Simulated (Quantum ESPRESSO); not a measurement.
# Neighbours in LiCr₄InS₈, shell by shell

LiCr₄InS₈ (space group F4̄3m, No. 216), a = 10.061 Å. This is the relaxed structure, by PBEsol in Quantum ESPRESSO.

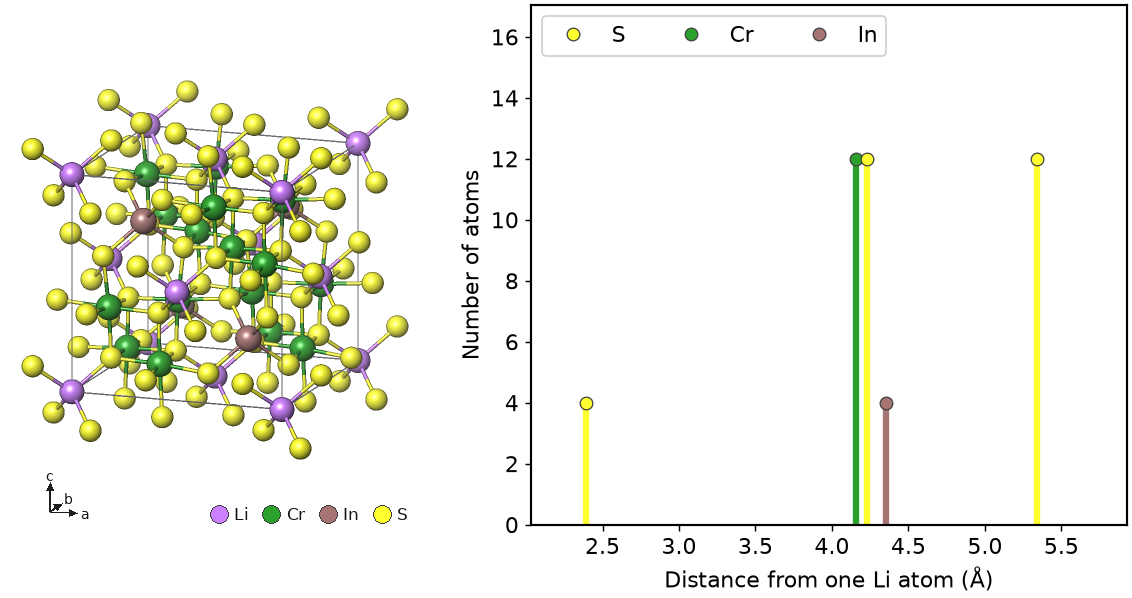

Counting outward from one Li, the atoms come in shells: 4 S at 2.39 Å, 12 Cr at 4.16 Å, 12 S at 4.23 Å and 4 In at 4.36 Å. These are the distances at which a pair distribution function of the crystal peaks.

```
distance (Å)  element  atoms
       2.395        S      4
       4.159       Cr     12
       4.227        S     12
       4.357       In      4
       5.341        S     12
```

Cost of the run (Quantum ESPRESSO's pw.x, cell relaxation, PBEsol, spin-polarised, LiCr4InS8, 14 atoms, k-mesh 4×4×4, cutoff 612.3 eV): 23 min of wall time on 4 MPI ranks of Arm Neoverse V1, shared host.

[This study's Quantum ESPRESSO runs used version 7.5.]
